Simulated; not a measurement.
Single-point calculation, with input and output: SnSe2

SnSe2 (P-1, 3 atoms in the cell), computed with DFT PBE+D3(BJ), scalar-relativistic, plane waves, PAW, no spin polarisation.

The structure derives from an entry of the Crystallography Open Database. It belongs to a series of runs on one base structure; here: mode 4 (130.9 1/cm) frozen in, largest displacement -0.200 A. Figures and captions count atoms from 1; the log counts them from 0 in places.

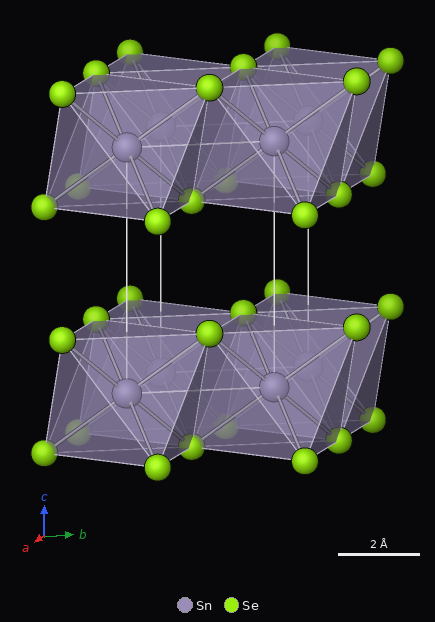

The structure (polyhedral view of the cell of the calculation, seen slightly off an axis; polyhedra are completed across the faces of the cell). An atom can appear more than once, as a periodic image.

### The input
```yaml
crystal:
  lattice:
    - [3.8109987816, 0.0, 0.0]
    - [-1.9054993908, 3.3004217586, 0.0]
    - [0.0, 0.0, 6.137]
  atoms:
    - { symbol: Sn, position: [0.0, 0.0, 0.0] }
    - { symbol: Se, position: [0.2747998551, 0.6238171866, 0.25] }
    - { symbol: Se, position: [0.7252001449, 0.3761828134, 0.75] }
basis:
  ecutwfc: 420
kpoints:
  mp_grid: { grid: [12, 12, 6] }
hamiltonian:
  xc: pbe
  dispersion: d3bj
scf:
  occupations: { method: gaussian, width: 0.05 }
output:
  forces: true
  stress: true
  eigenvalues: true
```

Run as:
```bash
dft run input.yaml --threads 2 --pin off --max-ram 5120MiB --backend cpu --events-out ev --progress --plain --runs-dir out
```

### Output
```
Engine: dft, x86_64-unknown-linux-gnu
Pseudopotentials: kind: paw
Pseudopotential: Sn, paw, valence charge 14, recommended cutoff 420 eV (normal), Sn.paw
Pseudopotential: Se, paw, valence charge 16, recommended cutoff 420 eV (normal), Se.paw
Functional definition: PBE
  parameter kappa = 0.804
  parameter beta = 0.06672455060314922
  exchange = pbe_x(kappa = kappa, mu = beta*pi^2/3)
  correlation = pbe_c(beta = beta)
Crystal: 3 atoms, lattice volume = 77.191 Å³
Basis set: ecut = 420 eV, 1485 PW (Γ), exchange–correlation on 54×54×90 points (8 copies of the dense FFT grid, shifted against one another)
Bands: 28, of which v1, the nominal top of the filled ones, is band 23 counted from 1 (22 counted from 0)
Symmetry: 2 space group operations
Space group: P-1 (ITA 2), of the structure as read, at distance tolerance 4.3e-5 Å
k-points: 436 of 864
Non-local potential: Sn, projectors of the file, l = 0: 2, l = 1: 2, l = 2: 2, l = 3: 2
Non-local potential: Se, projectors of the file, l = 0: 2, l = 1: 2, l = 2: 3, l = 3: 1
PAW form: soft (Blöchl's): semilocal exchange-correlation on the pseudo side does not see the compensation charge
PAW one-centre angular grid: Sn, 590 points (default); XC on 64 Gauss nodes
PAW one-centre angular grid: Se, 590 points (default); XC on 64 Gauss nodes
Initial density: superposition of atomic densities (neutral atoms: chi_scale 0, normalization atom), corrected by the library's trained network
Initial wavefunctions: pseudopotential atomic-orbital guess
Functional: x = pbe(κ = 0.804, μ = 0.2195149727645171), c = pbe(β = 0.06672455060314922)
SCF iter   1: F=—  HF=-16964.176734 eV  |F-HF|=—  |Δ(HF+E_count)|=         —  Δρ=1.50e-3  dr2=2.12e-3  ethr=1.77e-3  ⟨swp⟩=6.5  Hψ=54577  notcnv=0
preconditioner: auto → Resta (q_TF=auto, 2.503 Å⁻¹)  ε∞=2.8  [insulator: Δε(μ)=0.193 eV  Ē_g=16.266 eV  σ=0.050 eV  W_gap=0.99  n_scr=22 (ndim 8)  ℏωp=21.6 eV  f_vac=0.081  D(μ)=0.00/eV (n_scr^D=0)  ε∞_Penn≈2.8]
SCF iter   2: F=—  HF=-16964.175722 eV  |F-HF|=—  |Δ(HF+E_count)|=   1.01e-3  Δρ=7.19e-4  dr2=2.76e-4  ethr=4.62e-6  ⟨swp⟩=2.0  Hψ=25597  notcnv=0  defer=10
SCF iter   3: F=—  HF=-16964.175803 eV  |F-HF|=—  |Δ(HF+E_count)|=   8.09e-5  Δρ=3.21e-4  dr2=4.66e-5  ethr=6.01e-7  ⟨swp⟩=2.0  Hψ=21802  notcnv=0  defer=10
SCF iter   4: F=—  HF=-16964.175834 eV  |F-HF|=—  |Δ(HF+E_count)|=   3.13e-5  Δρ=9.60e-5  dr2=4.86e-6  ethr=1.01e-7  ⟨swp⟩=2.0  Hψ=15258  notcnv=0  defer=10
SCF iter   5: F=—  HF=-16964.175838 eV  |F-HF|=—  |Δ(HF+E_count)|=   4.19e-6  Δρ=1.81e-5  dr2=2.63e-7  ethr=1.06e-8  ⟨swp⟩=2.0  Hψ=15557  notcnv=0  defer=10
SCF iter   6: F=-16964.175839 eV  HF=-16964.175839 eV  |F-HF|=2.74e-8  |Δ(HF+E_count)|=   2.60e-7  Δρ=6.13e-6  dr2=3.76e-8  ethr=2.17e-10  ⟨swp⟩=8.3  Hψ=57100  notcnv=0
SCF 1 converged in 6 iterations: F = -16964.175839 eV  dr2 = 3.76e-8
  greatest PAW one-centre occupation: 1.000 electrons in one spin orbital (limit 2), on the Se atom at site 2 (counted from 0), in its partial waves of l = 2
```

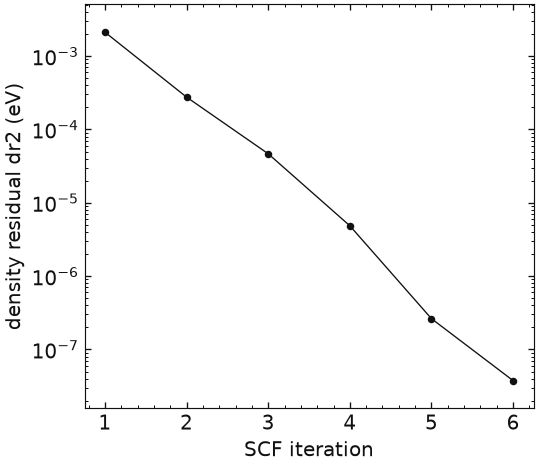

Convergence of the self-consistent field: density residual dr2 against the SCF iteration. The residual falls at every step.

```
SCF converged after 6 iterations
Free energy (F): -16964.175839 eV
Harris-Foulkes:  -16964.175839 eV  (|F-HF|=2.74e-8)
Internal energy: -16964.175834 eV  (E = F + TS)
E sigma→0 (E₀):  -16964.175836 eV
Entropy (-TS):   -0.000005 eV (-0.002 meV/atom)
Fermi energy:    8.358681 eV
--- Per-component energies (eV) ---
  E_band       = -858.262320
  E_kinetic    = 427.008158
  E_local      = -6104.792188  (includes V_loc(G=0)·N_el)
  E_nonlocal   = -1222.526037
  E_hartree    = 3129.530569
  E_xc         = -590.697759
  E_vxc        = -292.484242  (∫ρ·V_xc dr)
  E_paw        = -7963.615066  (= ΣΔE_a)
  E_vpaw       = 75.474310  (= ΣTr[D̂ρ^β])
  E_aug_tail   = -0.001179  (compensation charges beyond the density's cutoff)
  E_ewald      = -4637.999734
  E_disp       = -1.082598  (pairwise vdW)
  E_smearing   = -0.000005  (= −TS)
  E_closure    = 0.000000  (closes the sum)
  Σ components = -16964.175839   (vs F -16964.175839, Δ=0.00e0)
--- Forces (eV/Å), atoms counted from 1 ---
  atom   1  Sn     0.00000000     0.00000000     0.00000000
  atom   2  Se     0.62578870     0.69528672     0.99193791
  atom   3  Se    -0.62578870    -0.69528672    -0.99193791
  max |Σ_I F_I| component: 0.00e0 eV/Å
--- Stress (GPa, compression-positive) ---
        2.046798      -1.006453       3.190798
       -1.006453       3.848772       3.751585
        3.190796       3.751583       6.190125
  P = ⅓ Tr σ = 4.0286 GPa (40.286 kbar)
--- Band table (eV; the first three rows and the last of 436) ---
  k-point 0: bands = ["-38.6973", "-38.6969", "-38.6842", "-38.6840", "-38.6701", "-38.6700", "-38.6182", "-38.6175", "-38.6158", "-38.6154", "-13.2089", "-13.1921", "-13.1545", "-13.1397", "-13.1369", "-5.9030", "-4.1223", "2.0050", "6.7803", "7.7262", "7.8046", "7.9175", "8.2611", "9.1714", "10.9817", "12.2595", "13.4985", "16.0588"]
  k-point 1: bands = ["-38.6973", "-38.6970", "-38.6842", "-38.6840", "-38.6702", "-38.6699", "-38.6182", "-38.6175", "-38.6158", "-38.6155", "-13.2089", "-13.1921", "-13.1545", "-13.1397", "-13.1369", "-5.8645", "-4.2063", "2.2056", "6.7733", "7.4088", "7.7495", "7.8179", "8.0637", "9.7069", "10.9924", "12.2044", "13.4116", "16.2574"]
  k-point 2: bands = ["-38.6972", "-38.6970", "-38.6841", "-38.6841", "-38.6702", "-38.6699", "-38.6181", "-38.6176", "-38.6158", "-38.6155", "-13.2089", "-13.1921", "-13.1544", "-13.1397", "-13.1368", "-5.7767", "-4.3807", "2.6721", "6.4364", "6.8209", "7.8073", "7.8377", "7.9982", "10.2843", "10.9996", "12.0977", "13.2487", "16.3529"]
  k-point 435: bands = ["-38.6966", "-38.6966", "-38.6841", "-38.6839", "-38.6701", "-38.6701", "-38.6181", "-38.6175", "-38.6157", "-38.6151", "-13.2620", "-13.1821", "-13.1638", "-13.1257", "-13.1002", "-4.1883", "-3.6836", "0.6129", "3.2097", "5.4496", "6.3429", "6.9192", "7.7093", "9.2263", "11.8540", "13.0065", "13.8560", "15.2261"]
```

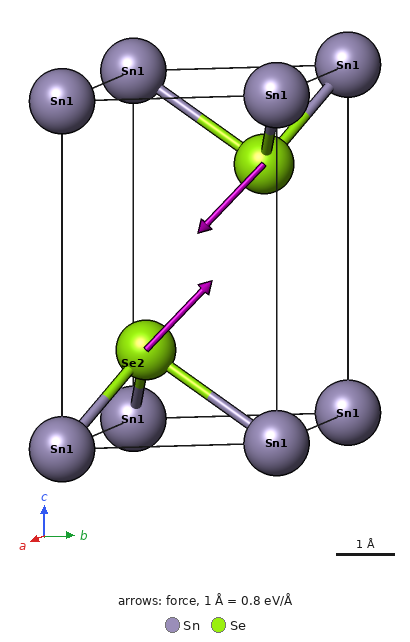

Forces on the atoms as pink arrows (ball-and-stick view of the cell of the calculation, set on other vectors, seen slightly off an axis; atoms are numbered from 1 in the order of the input). The largest act on Se2, Se3 (1.36 eV/Å). The geometry is not a stationary point of this energy.

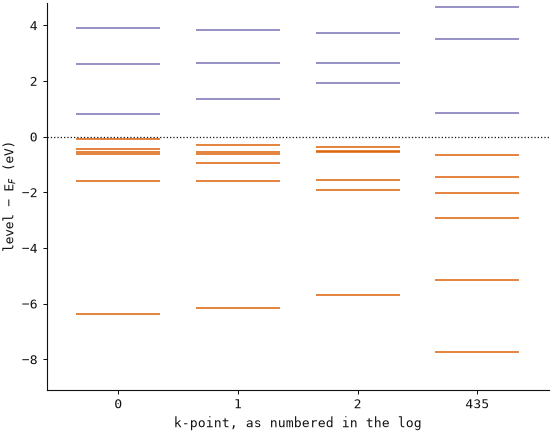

Kohn–Sham levels near the Fermi level (dotted) at the few k-points that the log prints; levels within 0.02 eV of each other stand side by side. Among these points the highest filled and lowest empty levels are 0.91 eV apart; the gap on the full mesh, 0.18 eV, has an edge at a point that isn't printed.

### Summary

| quantity | value |
| --- | --- |
| outcome | converged |
| space group (tolerance 0.01 Å) | P-1 (2) |
| electrons treated | 46 |
| free energy | −16964.1758 eV |
| Fermi energy | 8.359 eV |
| gap on the k-point mesh | 0.18 eV |
| pressure | 4.03 GPa |
| largest force (length of the vector) | 1.363 eV/Å |
| hardware | 2 threads of Intel Xeon @ 2.50GHz (Skylake/Cascade Lake), 192 GiB of memory available, shared host |
| wall time | 28 s (CPU time 55 s) |
| peak memory | 0.93 GiB |
